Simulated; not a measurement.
# Real and imaginary parts of ε for Cu₂O

Cuprite (Cu₂O), cubic, space group Pn3̄m (No. 224), with a = 4.260 Å. The run used PBE, from independent transitions between the bands, on a mesh of 6 × 6 × 6 k-points, with Gaussian lines of 0.17 eV full width.

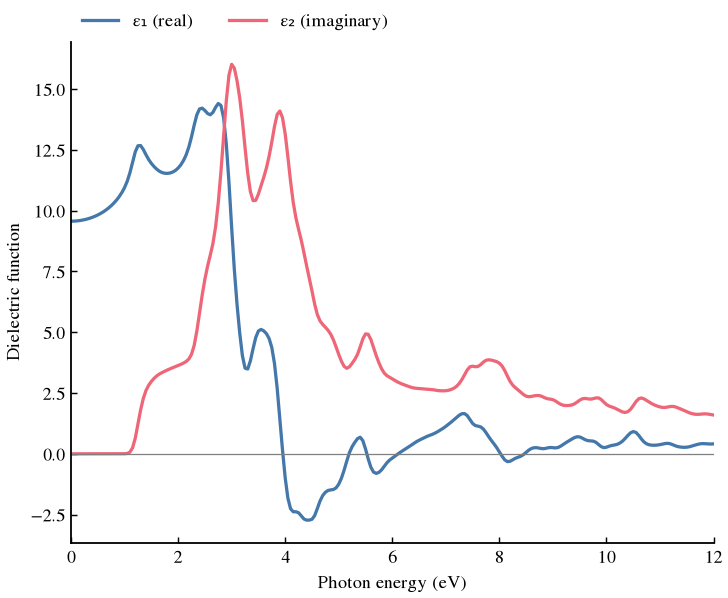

## Read from the plot

1. What refractive index does the plot give for light well below the gap?
2. At which photon energy is ε₂ largest?

## Answers

1. √9.57 = 3.09.
2. At 3.0 eV.

Small bumps, above all near the onset, can be left over from the k-mesh. Excitons are missing, so measured absorption is stronger near its onset. Local fields are left out too. The gap of PBE is as a rule too small: direct transitions that show just above it here may need more energy in the real crystal.

Values given without a source come from calculations.

Run time: 49 s on 4 threads of Arm Neoverse N1, shared host (SCF and optical response, PBE, Cu2O, 6 atoms, k-mesh 5×5×5, cutoff 420 eV, dense mesh 6×6×6).
